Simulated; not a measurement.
**AlGaN2: energy over two strains**

How does the energy of AlGaN₂ (P-4m2, No. 115; 4 atoms in the cell) change over two coordinates at once? A grid of runs gives the map.

Program: an electronic-structure code. Level of theory: DFT PBEsol, scalar-relativistic, plane waves, PAW. These are calculated values, not measurements.

3 further runs of the same task are left out: 3 set aside as unsound or not needed.

### Step 1. The system as given

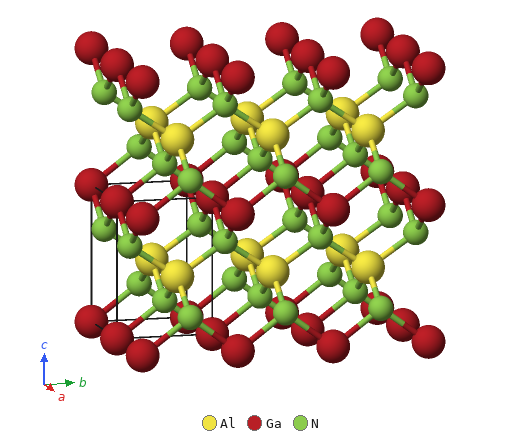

Start, viewed slightly off an axis; aluminium yellow, gallium red, nitrogen green. 2×3×2 cells are drawn. Atoms on the faces are drawn again on the opposite ones.

Structure file:

```xyz
4
Lattice="3.1409 0.0000 0.0000 0.0000 3.1409 0.0000 0.0000 0.0000 4.4238" Properties=species:S:1:pos:R:3 pbc="T T T"
Al    1.5704    1.5704    2.2119
Ga    0.0000    0.0000    0.0000
N     1.5704    0.0000    3.2660
N     0.0000    1.5704    1.1579
```

Source of the structure: the Materials Project (structure only).

### Step 2. Quick check of gap, pressure and forces

input.yaml

```yaml
crystal:
  lattice:
    - [3.1408770487, 0.0, 0.0]
    - [0.0, 3.1408770487, 0.0]
    - [0.0, 0.0, 4.42383794]
  atoms:
    - { symbol: Al, position: [0.5, 0.5, 0.5] }
    - { symbol: Ga, position: [0.0, 0.0, 0.0] }
    - { symbol: "N", position: [0.5, 0.0, 0.73826481] }
    - { symbol: "N", position: [0.0, 0.5, 0.26173519] }
basis:
  ecutwfc: 520.0
kpoints:
  mp_grid: { grid: [6, 6, 4] }
hamiltonian:
  xc: pbesol
  pseudopotentials: { kind: paw, paw: { folder: soft_1 } }
scf:
  occupations: { method: gaussian, width: 0.1 }
output:
  forces: true
  stress: true
  eigenvalues: true
```

Started as:

```
> dft run input.yaml --threads 1 --pin off --max-ram 2048MiB --backend cpu --events-out ev --progress --plain --runs-dir out
```

The log of the run, shortened:

```text
[...]
SCF converged after 7 iterations
Free energy (F): -5028.754627 eV
[...]
E sigma→0 (E₀):  -5028.754627 eV
Fermi energy:    9.675460 eV
[...]
--- Forces (eV/Å), atoms counted from 1 ---
  atom   1  Al    -0.00000000     0.00000000     0.00000000
  atom   2  Ga     0.00000000     0.00000000     0.00000000
  atom   3  N      0.00000000     0.00000000     0.14573680
  atom   4  N      0.00000000     0.00000000    -0.14573680
[...]
--- Stress (GPa, compression-positive) ---
        0.244159       0.000000      -0.000000
        0.000000       0.244159       0.000000
       -0.000000       0.000000       0.006354
  P = ⅓ Tr σ = 0.1649 GPa (1.649 kbar)
--- Band table (eV; the first three rows and the last of 30) ---
  k-point 0: bands = ["-7.1947", "-5.7741", "-4.7315", "-4.7315", "-4.6875", "-4.5313", "-3.3813", "2.7126", "5.9445", "5.9445", "8.0404", "8.2850", "8.2850", "11.0635", "11.7596", "15.7987", "19.4615"]
[...]
```

It took 2.8 s on 1 thread of Arm Neoverse V2, shared host; peak memory 0.32 GiB.

From the probe: pressure 0.2 GPa, largest force 0.15 eV/Å, gap on this mesh 2.78 eV. By this gap the next run takes a mesh of 8×8×6 and a smearing of 0.02 eV.

### Step 3. Full relaxation

input.yaml, as its differences from that of step 2:

```diff
@@ -13,3 +13,3 @@
 kpoints:
-  mp_grid: { grid: [6, 6, 4] }
+  mp_grid: { grid: [8, 8, 6] }
 hamiltonian:
@@ -18,3 +18,3 @@
 scf:
-  occupations: { method: gaussian, width: 0.1 }
+  occupations: { method: gaussian, width: 0.02 }
 output:
@@ -23 +23,10 @@
   eigenvalues: true
+  write_density: true
+  write_potential: true
+  elf: true
+  volumetric_format: npy
+relax:
+  adjacent_minimum: "off"
+  f_tol: 0.005
+  max_steps: 80
+  cell: { stress_tol: 0.05 }
```

Started as:

```
> dft run input.yaml --threads 1 --pin off --max-ram 2048MiB --backend cpu --events-out ev --progress --plain --runs-dir out
```

The log of the run:

```text
Warning: <dir> the record states the generating functional pbe (its physics header spells it `PBE`), which answers neither for hamiltonian.xc's functional nor for the pbesol family's — results may be inconsistent (PPs are generated against a specific XC)
Warning: <dir> the record states the generating functional pbe (its physics header spells it `PBE`), which answers neither for hamiltonian.xc's functional nor for the pbesol family's — results may be inconsistent (PPs are generated against a specific XC)
Warning: <dir> the record states the generating functional pbe (its physics header spells it `PBE`), which answers neither for hamiltonian.xc's functional nor for the pbesol family's — results may be inconsistent (PPs are generated against a specific XC)
Warning: RAYON_NUM_THREADS=1 ignored (pool sized by the plan → 1); use --threads N
Engine: dft, aarch64-unknown-linux-gnu
Pseudopotentials: kind: paw
Pseudopotential: Al, paw, valence charge 3, recommended cutoff 420 eV (normal), <dir>
Pseudopotential: Ga, paw, valence charge 13, recommended cutoff 420 eV (normal), <dir>
Pseudopotential: N, paw, valence charge 5, recommended cutoff 420 eV (normal), <dir>
Functional definition: PBEsol
  exchange = pbesol_x
  correlation = pbesol_c
Crystal: 4 atoms, lattice volume = 43.642 Å³
Basis set: ecut = 520 eV, 1181 PW (Γ), exchange–correlation on 48×48×72 points (8 copies of the dense FFT grid, shifted against one another)
Bands: 17, of which v1, the nominal top of the filled ones, is band 13 counted from 1 (12 counted from 0)
Symmetry: 8 space group operations
Space group: P-4m2 (ITA 115), of the structure as read, at distance tolerance 3.5e-5 Å
k-points: 60 of 384 (time reversal used)
Non-local potential: Al, projectors of the file, l = 0: 2, l = 1: 2, l = 2: 1
Non-local potential: Ga, projectors of the file, l = 0: 2, l = 1: 2, l = 2: 3, l = 3: 1
Non-local potential: N, projectors of the file, l = 0: 2, l = 1: 2, l = 2: 1
PAW form: soft (Blöchl's): semilocal exchange-correlation on the pseudo side does not see the compensation charge
PAW frozen core: Al, regenerated for the run's functional, and the local potential with it (the file was generated under x = pbe(κ = 0.804, μ = 0.2195149727645171), c = pbe(β = 0.06672455060314922))
PAW frozen core: Ga, regenerated for the run's functional, and the local potential with it (the file was generated under x = pbe(κ = 0.804, μ = 0.2195149727645171), c = pbe(β = 0.06672455060314922))
PAW frozen core: N, regenerated for the run's functional, and the local potential with it (the file was generated under x = pbe(κ = 0.804, μ = 0.2195149727645171), c = pbe(β = 0.06672455060314922))
PAW one-centre angular grid: Al, 110 points (default); XC on 64 Gauss nodes
PAW one-centre angular grid: Ga, 590 points (default); XC on 64 Gauss nodes
PAW one-centre angular grid: N, 110 points (default); XC on 64 Gauss nodes
Initial density: superposition of atomic densities (chi_scale 0.1, normalization cell, long waves kept (reshape's long-wave potential 0.05 eV rms))
Initial wavefunctions: pseudopotential atomic-orbital guess
Functional: x = pbesol(κ = 0.804, μ = 0.12345679012345678), c = pbesol(β = 0.046)
SCF iter   1: F=—  HF=-5030.591564 eV  |F-HF|=—  |Δ(HF+E_count)|=         —  Δρ=1.19e-1  dr2=5.98e0  ethr=3.10e-3  ⟨swp⟩=5.4  Hψ=5039  notcnv=0
preconditioner: auto → none  [insulator: Δε(μ)=3.773 eV  Ē_g=16.409 eV  σ=0.020 eV  W_gap=1.00  n_scr=14 (ndim 8)  ℏωp=28.7 eV  f_vac=0.000  D(μ)=0.00/eV (n_scr^D=0)  ε∞_Penn≈4.1]
SCF iter   2: F=—  HF=-5028.869856 eV  |F-HF|=—  |Δ(HF+E_count)|=    1.72e0  Δρ=3.68e-2  dr2=3.50e-1  ethr=3.10e-3  ⟨swp⟩=2.6  Hψ=2593  notcnv=0
SCF iter   3: F=—  HF=-5028.766592 eV  |F-HF|=—  |Δ(HF+E_count)|=   1.03e-1  Δρ=1.38e-2  dr2=3.79e-2  ethr=1.35e-3  ⟨swp⟩=2.9  Hψ=1951  notcnv=0
SCF iter   4: F=—  HF=-5028.759186 eV  |F-HF|=—  |Δ(HF+E_count)|=   7.41e-3  Δρ=2.87e-3  dr2=3.17e-3  ethr=1.46e-4  ⟨swp⟩=2.1  Hψ=2060  notcnv=0
SCF iter   5: F=—  HF=-5028.756620 eV  |F-HF|=—  |Δ(HF+E_count)|=   2.57e-3  Δρ=3.82e-4  dr2=2.81e-5  ethr=1.22e-5  ⟨swp⟩=2.1  Hψ=2030  notcnv=0
SCF iter   6: F=—  HF=-5028.756651 eV  |F-HF|=—  |Δ(HF+E_count)|=   3.04e-5  Δρ=1.33e-4  dr2=4.22e-6  ethr=1.08e-7  ⟨swp⟩=2.2  Hψ=1736  notcnv=0
SCF iter   7: F=-5028.756651 eV  HF=-5028.756651 eV  |F-HF|=1.03e-9  |Δ(HF+E_count)|=   9.05e-7  Δρ=1.15e-5  dr2=2.96e-8  ethr=3.85e-10  ⟨swp⟩=5.7  Hψ=6511  notcnv=0
SCF 1 converged in 7 iterations: F = -5028.756651 eV  dr2 = 2.96e-8
relax step   1: F+E_penalty+E_count = -5028.75665142 eV  Δ(F+E_penalty+E_count) = +0.000e0 eV  max|allowed force component| = 1.470e-1 eV/Å  Δτ_max = 0.0000 Å  P = +0.173 GPa  Ω = 43.642 Å³  (7 SCF iters, dr2 threshold 1.00e-7 eV, accepted)
Crystal: 4 atoms, lattice volume = 43.654 Å³
Initial density: handed on by an earlier stage of this run
Initial wavefunctions: those handed on with the density
iter 1 solved again at ethr=3.45e-7 eV; its pass at ethr=3.10e-3 eV (dr2=8.97e-5 eV) is discarded
SCF iter   1: F=—  HF=-5028.757370 eV  |F-HF|=—  |Δ(HF+E_count)|=         —  Δρ=3.63e-4  dr2=9.42e-5  ethr=3.45e-7  ⟨swp⟩=1.8  Hψ=4968  notcnv=0
preconditioner: auto → none  [insulator: Δε(μ)=2.780 eV  Ē_g=15.567 eV  σ=0.020 eV  W_gap=1.00  n_scr=14 (ndim 8)  ℏωp=28.7 eV  f_vac=0.000  D(μ)=0.00/eV (n_scr^D=0)  ε∞_Penn≈4.4]
SCF iter   2: F=—  HF=-5028.757358 eV  |F-HF|=—  |Δ(HF+E_count)|=   1.19e-5  Δρ=1.09e-4  dr2=2.21e-6  ethr=3.45e-7  ⟨swp⟩=2.0  Hψ=1370  notcnv=0
iter 3 did not close the SCF: its close was put off for the readings that it lacked (scf_convergence_deferred on its scf_iter line)
SCF iter   3: F=-5028.757358 eV  HF=-5028.757358 eV  |F-HF|=7.05e-8  |Δ(HF+E_count)|=   1.43e-7  Δρ=4.87e-5  dr2=3.83e-7  ethr=8.50e-9  ⟨swp⟩=3.0  Hψ=1925  notcnv=0
iter 4 did not close the SCF: its close was put off for the readings that it lacked (scf_convergence_deferred on its scf_iter line)
SCF iter   4: F=-5028.757358 eV  HF=-5028.757358 eV  |F-HF|=1.00e-7  |Δ(HF+E_count)|=   1.58e-7  Δρ=1.33e-5  dr2=3.66e-8  ethr=1.47e-9  ⟨swp⟩=2.8  Hψ=1863  notcnv=0
iter 5 did not close the SCF: its close was put off for the readings that it lacked (scf_convergence_deferred on its scf_iter line)
SCF iter   5: F=-5028.757358 eV  HF=-5028.757358 eV  |F-HF|=1.91e-10  |Δ(HF+E_count)|=   3.55e-8  Δρ=2.25e-6  dr2=1.07e-9  ethr=1.41e-10  ⟨swp⟩=2.0  Hψ=1783  notcnv=0
SCF iter   6: F=-5028.757358 eV  HF=-5028.757358 eV  |F-HF|=3.64e-11  |Δ(HF+E_count)|=  2.86e-10  Δρ=3.86e-7  dr2=4.95e-11  ethr=4.10e-12  ⟨swp⟩=3.9  Hψ=4880  notcnv=0
SCF 2 converged in 6 iterations: F = -5028.757358 eV  dr2 = 4.95e-11
relax step   2: F+E_penalty+E_count = -5028.75735806 eV  Δ(F+E_penalty+E_count) = -7.066e-4 eV  max|allowed force component| = 6.898e-2 eV/Å  Δτ_max = 0.0032 Å  P = +0.114 GPa  Ω = 43.654 Å³  energy of the carried Pulay correction = -9.958e-7 eV  (6 SCF iters, dr2 threshold 4.00e-7 eV, accepted)
Crystal: 4 atoms, lattice volume = 43.681 Å³
iter 1 solved again at ethr=3.05e-7 eV; its pass at ethr=3.10e-3 eV (dr2=7.94e-5 eV) is discarded
SCF iter   1: F=—  HF=-5028.757570 eV  |F-HF|=—  |Δ(HF+E_count)|=         —  Δρ=3.32e-4  dr2=8.35e-5  ethr=3.05e-7  ⟨swp⟩=1.4  Hψ=4925  notcnv=0
preconditioner: auto → none  [insulator: Δε(μ)=2.778 eV  Ē_g=15.565 eV  σ=0.020 eV  W_gap=1.00  n_scr=14 (ndim 8)  ℏωp=28.6 eV  f_vac=0.000  D(μ)=0.00/eV (n_scr^D=0)  ε∞_Penn≈4.4]
SCF iter   2: F=—  HF=-5028.757561 eV  |F-HF|=—  |Δ(HF+E_count)|=   9.06e-6  Δρ=1.01e-4  dr2=2.19e-6  ethr=3.05e-7  ⟨swp⟩=2.0  Hψ=1364  notcnv=0
SCF iter   3: F=—  HF=-5028.757561 eV  |F-HF|=—  |Δ(HF+E_count)|=   1.02e-7  Δρ=4.25e-5  dr2=3.20e-7  ethr=8.42e-9  ⟨swp⟩=3.0  Hψ=1861  notcnv=0
iter 4 did not close the SCF: its close was put off for the readings that it lacked (scf_convergence_deferred on its scf_iter line)
SCF iter   4: F=-5028.757561 eV  HF=-5028.757561 eV  |F-HF|=6.37e-8  |Δ(HF+E_count)|=   6.77e-8  Δρ=1.07e-5  dr2=2.44e-8  ethr=1.23e-9  ⟨swp⟩=2.8  Hψ=1838  notcnv=0
iter 5 did not close the SCF: its close was put off for the readings that it lacked (scf_convergence_deferred on its scf_iter line)
SCF iter   5: F=-5028.757561 eV  HF=-5028.757561 eV  |F-HF|=7.82e-11  |Δ(HF+E_count)|=   2.23e-8  Δρ=2.47e-6  dr2=1.23e-9  ethr=9.39e-11  ⟨swp⟩=2.0  Hψ=1783  notcnv=0
SCF iter   6: F=-5028.757561 eV  HF=-5028.757561 eV  |F-HF|=1.82e-11  |Δ(HF+E_count)|=  2.62e-10  Δρ=4.30e-7  dr2=4.68e-11  ethr=4.72e-12  ⟨swp⟩=4.0  Hψ=5233  notcnv=0
SCF 3 converged in 6 iterations: F = -5028.757561 eV  dr2 = 4.68e-11
relax step   3: F+E_penalty+E_count = -5028.75756111 eV  Δ(F+E_penalty+E_count) = -2.030e-4 eV  max|allowed force component| = 9.535e-4 eV/Å  Δτ_max = 0.0028 Å  P = -0.005 GPa  Ω = 43.681 Å³  energy of the carried Pulay correction = -3.116e-6 eV  (6 SCF iters, dr2 threshold 2.97e-7 eV, accepted)
Initial wavefunctions: pseudopotential atomic-orbital guess (no wavefunctions were taken with the density)
iter 1 solved again at ethr=7.68e-8 eV; its pass at ethr=3.10e-3 eV (dr2=2.00e-5 eV) is discarded
SCF iter   1: F=—  HF=-5028.757545 eV  |F-HF|=—  |Δ(HF+E_count)|=         —  Δρ=1.53e-5  dr2=1.80e-9  ethr=7.68e-8  ⟨swp⟩=3.0  Hψ=8227  notcnv=0
eigensolver tolerance schedule: the retry pair's looser diagonalisation over-reported the residual by 11075.95 of it (diagonalisation noise at 0.38 of the residual, at the tolerance the schedule requests for it); recorded, not acted on — ethr = c·dr2/N_el stays at c = 1.0e-1
preconditioner: auto → none  [insulator: Δε(μ)=2.779 eV  Ē_g=15.564 eV  σ=0.020 eV  W_gap=1.00  n_scr=14 (ndim 8)  ℏωp=28.6 eV  f_vac=0.000  D(μ)=0.00/eV (n_scr^D=0)  ε∞_Penn≈4.4]
SCF iter   2: F=—  HF=-5028.757564 eV  |F-HF|=—  |Δ(HF+E_count)|=   1.87e-5  Δρ=7.68e-6  dr2=5.16e-10  ethr=6.94e-12  ⟨swp⟩=2.2  Hψ=1839  notcnv=0
SCF iter   3: F=—  HF=-5028.757564 eV  |F-HF|=—  |Δ(HF+E_count)|=   9.09e-8  Δρ=8.81e-7  dr2=8.36e-11  ethr=1.98e-12  ⟨swp⟩=2.0  Hψ=1350  notcnv=0
iter 4 did not close the SCF: its close was put off for the readings that it lacked (scf_convergence_deferred on its scf_iter line)
SCF iter   4: F=-5028.757564 eV  HF=-5028.757564 eV  |F-HF|=0.00e0  |Δ(HF+E_count)|=  8.27e-10  Δρ=1.53e-7  dr2=5.30e-12  ethr=1.00e-12  ⟨swp⟩=1.1  Hψ=1044  notcnv=0
iter 5 did not close the SCF: its close was put off for the readings that it lacked (scf_convergence_deferred on its scf_iter line)
SCF iter   5: F=-5028.757564 eV  HF=-5028.757564 eV  |F-HF|=0.00e0  |Δ(HF+E_count)|=  1.82e-12  Δρ=5.95e-8  dr2=5.88e-13  ethr=1.00e-12  ⟨swp⟩=1.0  Hψ=1020  notcnv=0
iter 6 did not close the SCF: its close was put off for the readings that it lacked (scf_convergence_deferred on its scf_iter line)
SCF iter   6: F=-5028.757564 eV  HF=-5028.757564 eV  |F-HF|=0.00e0  |Δ(HF+E_count)|=  9.09e-13  Δρ=3.20e-8  dr2=1.58e-13  ethr=1.00e-12  ⟨swp⟩=1.0  Hψ=1020  notcnv=0
iter 7 did not close the SCF: its close was put off for the readings that it lacked (scf_convergence_deferred on its scf_iter line)
SCF iter   7: F=-5028.757564 eV  HF=-5028.757564 eV  |F-HF|=9.09e-13  |Δ(HF+E_count)|=  1.82e-12  Δρ=5.08e-9  dr2=6.28e-15  ethr=1.00e-12  ⟨swp⟩=1.0  Hψ=1020  notcnv=0
SCF iter   8: F=-5028.757564 eV  HF=-5028.757564 eV  |F-HF|=1.82e-12  |Δ(HF+E_count)|=  1.82e-12  Δρ=8.31e-10  dr2=7.95e-17  ethr=1.00e-12  ⟨swp⟩=2.0  Hψ=3035  notcnv=0
SCF 4 converged in 8 iterations: F = -5028.757564 eV  dr2 = 7.95e-17
relax step   4: F+E_penalty+E_count = -5028.75756392 eV  Δ(F+E_penalty+E_count) = -2.817e-6 eV  max|allowed force component| = 9.517e-4 eV/Å  Δτ_max = 0.0000 Å  P = -0.005 GPa  Ω = 43.681 Å³  stress off target by 1.47e-2 GPa  SCF on the basis re-selected at this cell (its energy is not comparable with the rows above)  (8 SCF iters)
basis re-selected at this cell: Δ(F+E_penalty+E_count) = -2.817e-6 eV, ΔP = -0.000 GPa vs the last step (what re-selecting the basis moved, of the pressure what is left beyond the Pulay correction that the steps carried, after the strain that the cell walked since its last selection, with what the two solves' SCF thresholds leave and, on support functions, any second-order correction that the steps lacked; it is no measure of the basis error at this ecutwfc). This SCF's stress stands 1.47e-2 GPa from its target on what of the cell is left free (relax.cell.stress_tol is 5.00e-2 GPa) and its largest allowed force component is 9.52e-4 eV/Å (relax.f_tol is 5.00e-3 eV/Å): within both
SCF converged after 8 iterations
Free energy (F): -5028.757564 eV
Harris-Foulkes:  -5028.757564 eV  (|F-HF|=1.82e-12)
Internal energy: -5028.757564 eV  (E = F + TS)
E sigma→0 (E₀):  -5028.757564 eV
Fermi energy:    9.664087 eV
--- Per-component energies (eV) ---
  E_band       = -1.922040
  E_kinetic    = 396.035079
  E_local      = -1920.104372  (includes V_loc(G=0)·N_el)
  E_nonlocal   = -8.434751
  E_hartree    = 1114.118499
  E_xc         = -219.187407
  E_vxc        = -237.009859  (∫ρ·V_xc dr)
  E_paw        = -2660.838385  (= ΣΔE_a)
  E_vpaw       = -460.645085  (= ΣTr[D̂ρ^β])
  E_aug_tail   = -0.000050  (compensation charges beyond the density's cutoff)
  E_ewald      = -1731.284493
  E_core_change = 0.938316  (= ΣΔE_core)
  E_smearing   = -0.000000  (= −TS)
  E_closure    = -0.000000  (closes the sum)
  Σ components = -5028.757564   (vs F -5028.757564, Δ=0.00e0)
--- Forces (eV/Å), atoms counted from 1 ---
  atom   1  Al     0.00000000     0.00000000     0.00000000
  atom   2  Ga     0.00000000     0.00000000     0.00000000
  atom   3  N      0.00000000     0.00000000     0.00095174
  atom   4  N      0.00000000     0.00000000    -0.00095174
  max |Σ_I F_I| component: 7.16e-18 eV/Å
--- Stress (GPa, compression-positive) ---
       -0.014676       0.000000       0.000000
        0.000000      -0.014676       0.000000
        0.000000       0.000000       0.013819
  P = ⅓ Tr σ = -0.0052 GPa (-0.052 kbar)
--- Band table (eV; the first three rows and the last of 60) ---
  k-point 0: bands = ["-7.2022", "-5.7879", "-4.7337", "-4.7337", "-4.6885", "-4.5289", "-3.3743", "2.7172", "5.9334", "5.9334", "8.0561", "8.2744", "8.2744", "11.0537", "11.7222", "15.7725", "19.4610"]
  k-point 1: bands = ["-7.0829", "-5.8193", "-4.7356", "-4.7356", "-4.6848", "-4.5288", "-3.6296", "3.0510", "6.0559", "6.0559", "7.4685", "8.0930", "8.0930", "11.5999", "12.1672", "15.9210", "18.9579"]
  k-point 2: bands = ["-6.7633", "-5.9443", "-4.7392", "-4.7392", "-4.6704", "-4.5287", "-4.1289", "3.8258", "6.3911", "6.3911", "6.4112", "7.6440", "7.6440", "12.6581", "13.1154", "16.2344", "17.8255"]
  k-point 59: bands = ["-5.7852", "-5.7852", "-4.7327", "-4.5722", "-4.5518", "-3.1147", "-3.1147", "3.0343", "3.9059", "4.2799", "4.9991", "5.0224", "5.0224", "14.3693", "14.3693", "17.1159", "19.0444"]
--- Relaxed structure (3 steps of the walk, 3 accepted, 1 SCFs on fresh bases) ---
  F+E_penalty+E_count = -5028.75756392 eV   max|allowed force component| = 9.517e-4 eV/Å   (the final SCF, on the basis selected at the relaxed cell)
  cell:  # Å, volume = 43.6815 Å³
    - [3.142665395657263, -5.3691773530698224e-36, 0.0]
    - [-5.3691773530698224e-36, 3.142665395657263, 0.0]
    - [0.0, 0.0, 4.4228354446087]
  atoms:
    - { symbol: Al, position: [0.5, 0.5, 0.5] }
    - { symbol: Ga, position: [-1.0424097647545401e-33, 2.5737787947340145e-85, 0.0] }
    - { symbol: N, position: [0.5, -1.6704779438076223e-52, 0.7396108492245739] }
    - { symbol: N, position: [-1.1343870969387643e-33, 0.5, 0.26038915077542624] }
```

Run time: 25 s. Hardware: 1 thread of Arm Neoverse V2, shared host; peak memory 0.38 GiB.

Relaxation path:

```
step  energy from step 1 (eV/cell)  largest force component (eV/Å)  pressure (GPa)  volume (Å³)
   1                        0.0000                          0.1470            0.17        43.64
   2                       -0.0007                          0.0690            0.11        43.65
   3                       -0.0009                          0.0010           -0.01        43.68
   4                       -0.0009                          0.0010           -0.01        43.68
```

Step 1 is the start. Step 4 repeats the geometry before it on a plane-wave basis chosen anew for that cell, so its energy need not be comparable with the rows above.

|  | before | after | change |
| --- | --- | --- | --- |
| a (Å) | 3.141 | 3.143 | +0.1 % |
| b (Å) | 3.141 | 3.143 | +0.1 % |
| c (Å) | 4.424 | 4.423 | 0.0 % |
| volume (Å³/atom) | 10.91 | 10.92 | +0.1 % |
| shortest distance (Å) | 1.891 | 1.895 | +0.2 % |
| space group (0.01 Å) | P-4m2 | P-4m2 | same |

The run keeps the 8 symmetry operations of the start, so it could not have lowered the symmetry.

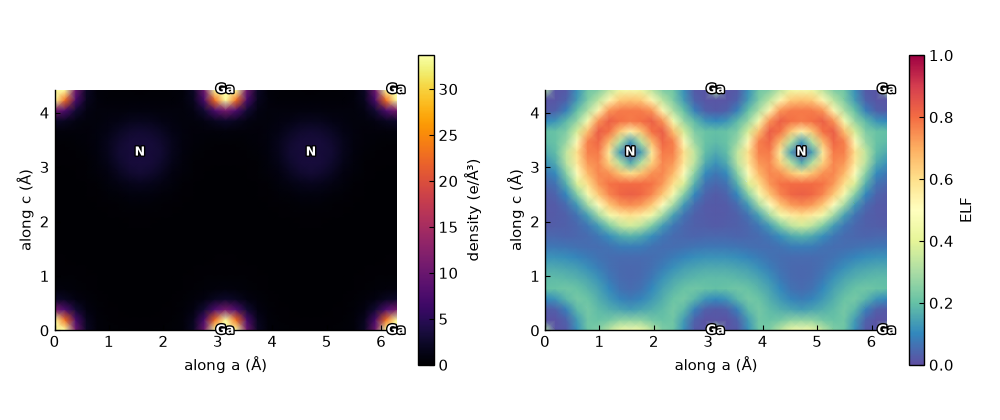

Density (left) and ELF (right) in a lattice plane of the grid's cell (edges 3.14 and 4.42 Å, at 0.000 of the third edge), which holds Ga and N. Only atoms in the plane are labelled; the density scale stops at 33.69 e/Å³. Both are smooth fields of the valence electrons: close to the nuclei they are not physical.

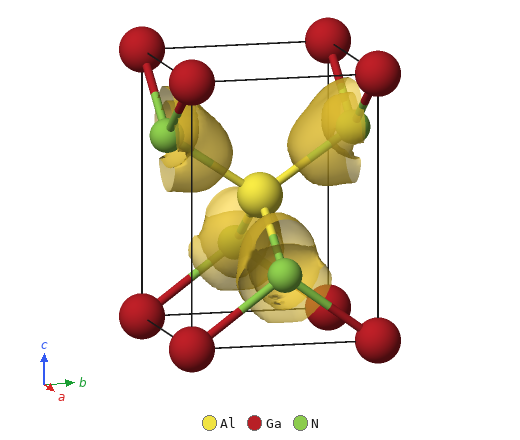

Surface of ELF = 0.77, drawn in one cell.

Maxima of ELF outside the ion cores: 0.90 on the N–Al line, 0.8 Å from N; 0.83 in the shell around N, 0.7 Å from N.

(Continued in part 2 of 4.)
